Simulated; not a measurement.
## Run report: Si$_{3}$O$_{5}$ (charge −1), geometry relaxation (part 1 of 2)

Si$_{3}$O$_{5}$, charge −1, multiplicity 2, computed with UKS PBE-D4/def2-SVPD.

The geometry: PBE-D4/def2-SVP start. Figures and captions count atoms from 1; the log counts them from 0 in places.

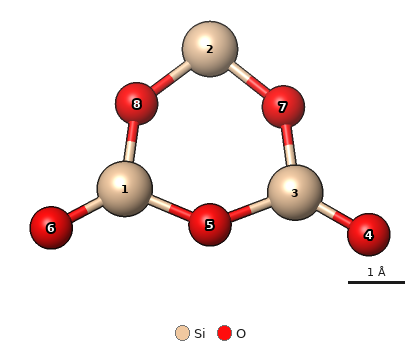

Figure 1. The structure as given in the input (ball-and-stick view, seen at an oblique angle; atoms are numbered from 1 in the order of the input). Bond lengths as drawn: O–Si 1.54 to 1.71 Å.

Input file
```yaml
crystal:
  periodic: [false, false, false]
  atoms:
    - {symbol: Si, position_ang: [-0.872123, -1.249937, -0.501167]}
    - {symbol: Si, position_ang: [-1.404071, 1.414112, 1.068659]}
    - {symbol: Si, position_ang: [1.464494, 0.653332, 0.050301]}
    - {symbol: O, position_ang: [2.958674, 0.984663, -0.080763]}
    - {symbol: O, position_ang: [0.705052, -0.710092, -0.536639]}
    - {symbol: O, position_ang: [-1.394524, -2.560004, -1.109736]}
    - {symbol: O, position_ang: [0.277690, 1.554399, 0.791349]}
    - {symbol: O, position_ang: [-1.735193, -0.086473, 0.318005]}
basis:
  gaussian: {orbitals: def2-SVPD}
total_charge: -1
magnetization: {spin_polarized: true, initial_magnetization: 1}
hamiltonian: {xc: pbe, dispersion: d4}
scf: {lower_state_search: "off"}
output: {orbitals: {seedname: orbitals}}
relax: {f_tol: 0.02, max_steps: 100}
```

Launched with:
```bash
dft run in.yaml --threads 4 --pin off --events-out ev --progress --plain --max-ram 4787MiB
```

Log
```
Functional definition: PBE
  name "PBE"
  cite "Perdew, Burke & Ernzerhof, Phys. Rev. Lett. 77, 3865 (1996) doi:10.1103/PhysRevLett.77.3865"
  parent pbe
  parameter kappa = 0.804
  parameter beta = 0.06672455060314922
  exchange = pbe_x(kappa = kappa, mu = beta*pi^2/3)
  correlation = pbe_c(beta = beta)
these checks for a lower state are left out or cut short: stability, starts, cluster_reference, orbital_swaps, neighbouring_geometries, increment
1609 factors; their error is unknown
mean field evaluation 1: about -33817.7938 eV, gradient 7.4e1 eV
mean field evaluation 2: about -33475.5144 eV, gradient 2.2e2 eV
mean field evaluation 4: about -33835.9268 eV, gradient 2.6e1 eV
mean field evaluation 8: about -33838.4579 eV, gradient 5.9e0 eV
mean field evaluation 16: about -33838.8335 eV, gradient 1.0e-1 eV
mean field -33838.94346228 eV, -1243.5582353790 hartree, gradient 6.0e-6 eV, S^2 0.755663; 0 other end points of the search recorded, 0 dependent functions left out
the calculation of the forces begins
reference -33838.94351187 eV, -1243.5582372014 hartree; 42, 41 occupied and 145, 146 virtual orbitals, 1609 factors
relax step   1: F+E_penalty+E_count = -33839.35144676 eV  Δ(F+E_penalty+E_count) = +0.000e0 eV  max|allowed force component| = 1.403e0 eV/Å  Δτ_max = 0.0000 Å  (66 SCF iters, accepted)
these checks for a lower state are left out or cut short: stability, starts, cluster_reference, orbital_swaps, neighbouring_geometries, increment
1609 factors; their error is unknown
mean field evaluation 32: about -33839.1754 eV, gradient 1.6e-6 eV
mean field -33839.17540041 eV, -1243.5667589480 hartree, gradient 2.2e-6 eV, S^2 0.758390; 0 other end points of the search recorded, 0 dependent functions left out
[... from here on the field's lines of each further geometry are left out, up to the last ...]
relax step   2: F+E_penalty+E_count = -33839.58078608 eV  Δ(F+E_penalty+E_count) = -2.293e-1 eV  max|allowed force component| = 1.005e0 eV/Å  Δτ_max = 0.1948 Å  (37 SCF iters, accepted)
relax step   3: F+E_penalty+E_count = -33839.62324012 eV  Δ(F+E_penalty+E_count) = -4.245e-2 eV  max|allowed force component| = 2.615e-1 eV/Å  Δτ_max = 0.0387 Å  (26 SCF iters, accepted)
relax step   4: F+E_penalty+E_count = -33839.63011842 eV  Δ(F+E_penalty+E_count) = -6.878e-3 eV  max|allowed force component| = 1.886e-1 eV/Å  Δτ_max = 0.0209 Å  (27 SCF iters, accepted)
relax step   5: F+E_penalty+E_count = -33839.63547486 eV  Δ(F+E_penalty+E_count) = -5.356e-3 eV  max|allowed force component| = 1.678e-1 eV/Å  Δτ_max = 0.0282 Å  (27 SCF iters, accepted)
relax step   6: F+E_penalty+E_count = -33839.68534679 eV  Δ(F+E_penalty+E_count) = -4.987e-2 eV  max|allowed force component| = 5.220e-1 eV/Å  Δτ_max = 0.1908 Å  (37 SCF iters, accepted)
relax step   7: F+E_penalty+E_count = -33839.77174969 eV  Δ(F+E_penalty+E_count) = -8.640e-2 eV  max|allowed force component| = 6.676e-1 eV/Å  Δτ_max = 0.1951 Å  (31 SCF iters, accepted)
relax step   8: F+E_penalty+E_count = -33839.84835592 eV  Δ(F+E_penalty+E_count) = -7.661e-2 eV  max|allowed force component| = 1.349e0 eV/Å  Δτ_max = 0.1930 Å  (32 SCF iters, accepted)
relax step   9: F+E_penalty+E_count = -33839.89525937 eV  Δ(F+E_penalty+E_count) = -4.690e-2 eV  max|allowed force component| = 4.530e-1 eV/Å  Δτ_max = 0.0628 Å  (25 SCF iters, accepted)
relax step  10: F+E_penalty+E_count = -33839.91309970 eV  Δ(F+E_penalty+E_count) = -1.784e-2 eV  max|allowed force component| = 2.290e-1 eV/Å  Δτ_max = 0.0679 Å  (25 SCF iters, accepted)
relax step  11: F+E_penalty+E_count = -33839.92721347 eV  Δ(F+E_penalty+E_count) = -1.411e-2 eV  max|allowed force component| = 2.594e-1 eV/Å  Δτ_max = 0.0735 Å  (26 SCF iters, accepted)
relax step  12: F+E_penalty+E_count = -33839.96980402 eV  Δ(F+E_penalty+E_count) = -4.259e-2 eV  max|allowed force component| = 7.123e-1 eV/Å  Δτ_max = 0.1965 Å  (33 SCF iters, accepted)
relax step  13: F+E_penalty+E_count = -33839.98607480 eV  Δ(F+E_penalty+E_count) = -1.627e-2 eV  max|allowed force component| = 1.034e0 eV/Å  Δτ_max = 0.1093 Å  (31 SCF iters, accepted)
relax step  14: F+E_penalty+E_count = -33840.01868016 eV  Δ(F+E_penalty+E_count) = -3.261e-2 eV  max|allowed force component| = 4.612e-1 eV/Å  Δτ_max = 0.0444 Å  (24 SCF iters, accepted)
relax step  15: F+E_penalty+E_count = -33840.02983980 eV  Δ(F+E_penalty+E_count) = -1.116e-2 eV  max|allowed force component| = 1.594e-1 eV/Å  Δτ_max = 0.0289 Å  (25 SCF iters, accepted)
relax step  16: F+E_penalty+E_count = -33840.03220659 eV  Δ(F+E_penalty+E_count) = -2.367e-3 eV  max|allowed force component| = 6.223e-2 eV/Å  Δτ_max = 0.0274 Å  (26 SCF iters, accepted)
the calculation of the forces begins
reference -33839.64005116 eV, -1243.5838345484 hartree; 42, 41 occupied and 145, 146 virtual orbitals, 1609 factors
relax step  17: F+E_penalty+E_count = -33840.03302829 eV  Δ(F+E_penalty+E_count) = -8.217e-4 eV  max|allowed force component| = 2.161e-2 eV/Å  Δτ_max = 0.0075 Å  (25 SCF iters, accepted)
these checks for a lower state are left out or cut short: stability, starts, cluster_reference, orbital_swaps, neighbouring_geometries, increment
1609 factors; their error is unknown
mean field -33839.64007895 eV, -1243.5838355695 hartree, gradient 2.1e-6 eV, S^2 0.752255; 0 other end points of the search recorded, 0 dependent functions left out
the calculation of the forces begins
reference -33839.64012711 eV, -1243.5838373395 hartree; 42, 41 occupied and 145, 146 virtual orbitals, 1609 factors
relax step  18: F+E_penalty+E_count = -33840.03313011 eV  Δ(F+E_penalty+E_count) = -1.018e-4 eV  max|allowed force component| = 3.435e-3 eV/Å  Δτ_max = 0.0040 Å  (24 SCF iters, accepted)
```

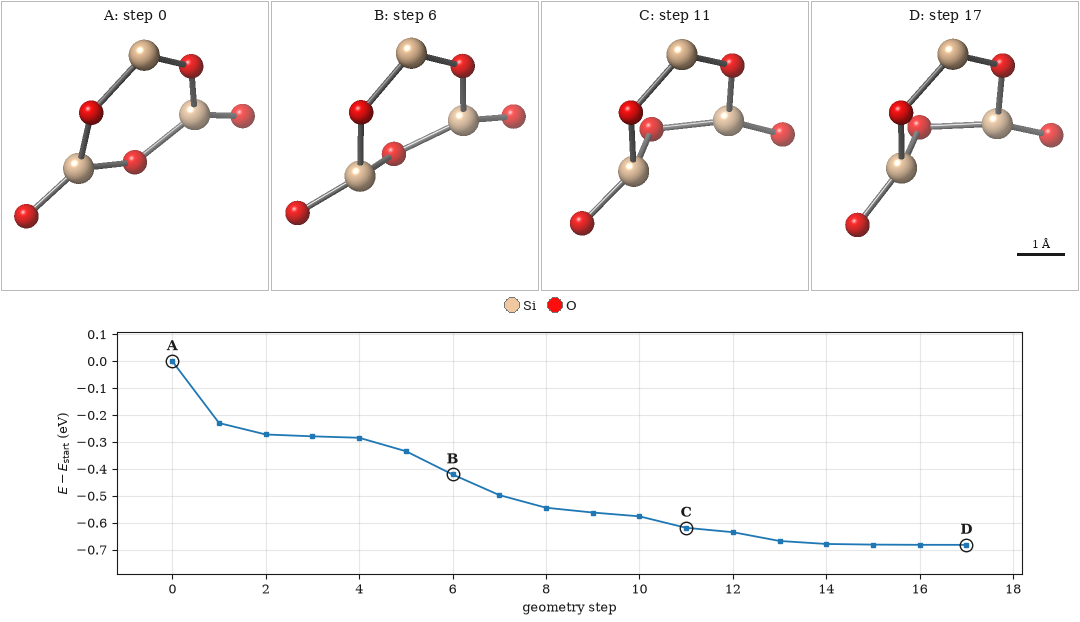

Figure 2. Frames of the relaxation (ball-and-stick view, seen at a tilt) above the curves, on which the letters mark them (the first geometry is step 0 here and step 1 in the log).

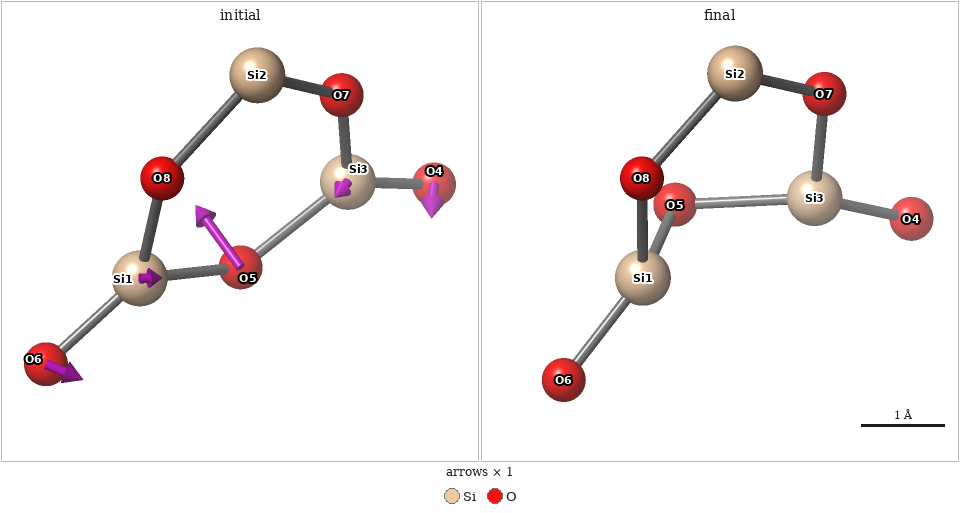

Figure 3. Before (left) and after (right) the relaxation, at one scale (ball-and-stick view, seen at a tilt). The pink arrows give the displacements, at true length. After 17 geometry steps the energy has fallen by 0.682 eV. The largest force component goes from 1.4 to 0.0034 eV/Å. The atom that moves furthest after the best rigid fit is O5 (1.01 Å). By element the largest moves are O 1.01 Å, Si 0.29 Å. Among the contacts that change: Si1–O8 1.664 → 1.725 Å, Si1–O5 1.667 → 1.724 Å, Si1–O6 1.536 → 1.565 Å, Si2–O7 1.710 → 1.702 Å. Among the angles that change: Si1–O5–Si3 133.5° → 94.3°, Si1–O8–Si2 136.8° → 125.3°, O4–Si3–O7 127.9° → 120.2°. (Atoms are counted from 1 in the order of the input.)

```
Total energy: -33840.03317827 eV, -1243.5982817031 hartree
Atom 0 at    -0.624026    -1.162026    -0.366611 Å, force    -0.000058     0.000274     0.000874 eV/Å
Atom 1 at    -1.413764     1.454364     0.975268 Å, force    -0.000612     0.000143     0.000369 eV/Å
Atom 2 at     1.304391     0.405476     0.091226 Å, force     0.000278    -0.001095     0.003435 eV/Å
Atom 3 at     2.859347     0.549406     0.190556 Å, force    -0.000043    -0.000575    -0.002135 eV/Å
Atom 4 at     0.417582    -0.138931    -1.282472 Å, force     0.002123    -0.000684    -0.002183 eV/Å
Atom 5 at    -1.043978    -2.623197    -0.736937 Å, force     0.000589     0.000128    -0.001094 eV/Å
Atom 6 at     0.274478     1.589548     0.808331 Å, force     0.000961     0.003059    -0.000105 eV/Å
Atom 7 at    -1.774033    -0.074641     0.320650 Å, force    -0.003238    -0.001251     0.000839 eV/Å
Dipole moment:    -0.642633     0.717159     0.252983 e Å
Checks for a lower state left out: stability, starts, cluster_reference, orbital_swaps, neighbouring_geometries, increment
```

Trajectory as extended XYZ (Å, eV, eV/Å), 18 frames, from step=1 to step=18
```
8
Properties=species:S:1:pos:R:3:forces:R:3 step=1 energy=-33839.35145
Si   -0.8721   -1.2499   -0.5012   -0.0245   0.8556   1.4029
Si   -1.4041    1.4141    1.0687   -0.9269   0.9378   0.6894
Si    1.4645    0.6533    0.0503   -1.1930  -0.0940   1.1247
O     2.9587    0.9847   -0.0808    1.0424   0.3764  -0.4008
O     0.7051   -0.7101   -0.5366    0.4051  -0.2781  -0.7525
O    -1.3945   -2.5600   -1.1097   -0.4174  -0.8112  -0.7461
O     0.2777    1.5544    0.7913    1.3808   0.1776  -0.4642
O    -1.7352   -0.0865    0.3180   -0.2665  -1.1640  -0.8533
8
Properties=species:S:1:pos:R:3:forces:R:3 step=2 energy=-33839.58079
Si   -0.8401   -1.3421   -0.3325   -0.4873  -0.7788  -0.6865
Si   -1.4234    1.4493    1.0290    0.2132  -0.2117  -0.1838
Si    1.5001    0.5644    0.2197    1.0048   0.4354  -0.3377
O     2.9386    1.0699   -0.2312   -0.9253  -0.3382   0.3488
O     0.7222   -0.7453   -0.4877    0.3452  -0.3440  -0.2602
O    -1.4307   -2.4876   -1.2638    0.3762   0.7207   0.6557
O     0.2829    1.5738    0.7724   -0.2438   0.2731   0.2370
O    -1.7495   -0.0826    0.2942   -0.2830   0.2435   0.2269
8
Properties=species:S:1:pos:R:3:forces:R:3 step=3 energy=-33839.62324
Si   -0.8438   -1.3301   -0.3609   -0.1254  -0.1580  -0.0170
Si   -1.4206    1.4455    1.0297    0.0468  -0.0500  -0.0431
Si    1.4970    0.5771    0.1911    0.1689   0.0861   0.0450
O     2.9404    1.0617   -0.1935   -0.2615  -0.0783   0.0523
O     0.7322   -0.7472   -0.5238    0.1462  -0.1105  -0.2016
O    -1.4335   -2.4997   -1.2272    0.1019   0.2169   0.1345
O     0.2859    1.5789    0.7830   -0.0142   0.0621   0.0201
O    -1.7576   -0.0864    0.3016   -0.0626   0.0316   0.0098
```

The PBE-D4/def2-SVPD relaxation behind this (8 atoms in its input) took 60 s (wall time) on 4 threads of Arm Neoverse V2. The host was shared with other jobs. The program was a development build.
